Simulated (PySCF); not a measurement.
# BHLYP/def2-TZVPPD run of HNO (nitroxyl)

What is the energy change on altering one bond length of HNO (nitroxyl) at BHLYP/def2-TZVPPD? The job is set up through a Python script.

Program for the calculation: PySCF 2.14.0.

2 further runs of the same task are left out: 2 set aside as unsound or not needed.

**What was measured.**

From NIST CCCBDB, for the gas: dipole moment 1.67 D.

The runs below are set against these values where they give the same quantity.

## 1. Starting point

The species is HNO (3 atoms), meant as a singlet with charge 0. As SMILES, `N=O`. Geometry: relaxed at PBE0-D4/def2-TZVP.

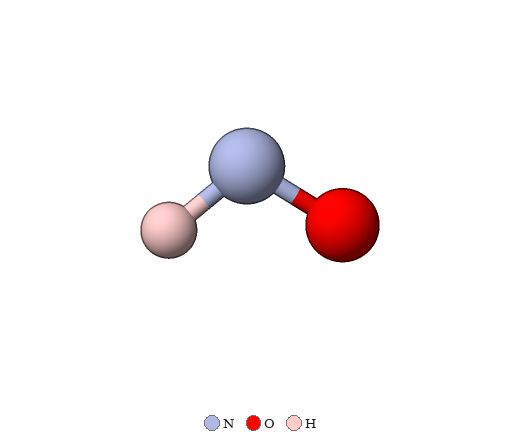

Viewed from a chosen angle; nitrogen light blue, oxygen red, hydrogen pink.

## 2. A single-point energy at BHLYP/def2-TZVPPD

Contents of run.py:

```python
# nitroxyl
from pyscf import gto, dft

mol = gto.M(
    atom='''
N   -0.283700   0.312790  -0.117160
O    0.755300   0.397200   0.456500
H   -0.471600  -0.709980  -0.339350
''',
    max_memory=1860,
    basis='def2-tzvppd',
    verbose=3,
)

mf = dft.RKS(mol)
mf.xc = 'bhandhlyp'
mf.conv_tol = 1e-10
mf.grids.level = 5
mf.kernel()
if not mf.converged:
    mf = mf.newton().run(mf.mo_coeff, mf.mo_occ)

e_final = mf.e_tot
print(f'total energy: {e_final:.8f} hartree')
```

Started as:

```bash
$ OMP_NUM_THREADS=1 python run.py
```

Output:

```text
converged SCF energy = -130.455604786803
total energy: -130.45560479 hartree
```

Run time: 7.2 s. Hardware: 1 thread of Arm Neoverse V1, shared host; peak memory 0.44 GiB.

## 3. The distorted shape

Contents of input.py:

```python
from pyscf import gto, dft

molecule = gto.M(
    atom='''
N     -0.429580     1.170973    -0.095424
O      1.533845     1.330484     0.988637
H     -0.891195    -1.341668    -0.641279
''',
    max_memory=1860,
    spin=0,
    verbose=3,
    unit='bohr',
    basis='def2-tzvppd',
)

myscf = dft.RKS(molecule, xc='bhandhlyp')
myscf.conv_tol = 1e-10
myscf.grids.level = 5
myscf.kernel()
if not myscf.converged:
    myscf = myscf.newton().run(myscf.mo_coeff, myscf.mo_occ)

e_final = myscf.e_tot
print(f'total energy: {e_final:.8f} hartree')
```

Started as:

```bash
$ OMP_NUM_THREADS=1 python input.py
```

Output:

```text
converged SCF energy = -130.420380352711
total energy: -130.42038035 hartree
```

Wall time 7.2 s (1 thread of Arm Neoverse V1, shared host); peak memory 0.44 GiB.

## 4. Results

At BHLYP/def2-TZVPPD:

| quantity | value |
| --- | --- |
| first shape: total energy | -130.45560 Eh |
| first shape: dipole moment | 1.76 D |
| first shape: HOMO energy | -8.84 eV |
| first shape: LUMO energy | -1.34 eV |
| first shape: HOMO–LUMO gap | 7.50 eV |
| distorted shape: total energy | -130.42038 Eh |
| distorted shape: dipole moment | 1.02 D |
| distorted shape: HOMO energy | -8.70 eV |
| distorted shape: LUMO energy | -1.54 eV |
| distorted shape: HOMO–LUMO gap | 7.16 eV |
| energy change with the N1–H3 bond stretched from 1.063 to 1.382 Å | 0.959 eV |

What this shows: With the N1–H3 bond stretched from 1.063 to 1.382 Å the energy rises by 0.96 eV (22.1 kcal/mol). The first shape isn't relaxed at this level, so the change isn't measured from a minimum. Experiment gives 1.67 D for the dipole moment (NIST CCCBDB), so the computed value is 0.09 D (6 %) too high. Mulliken charges (distorted shape) run from -0.20 on O2 to +0.10 on H3; in a basis this large or diffuse they mean little.
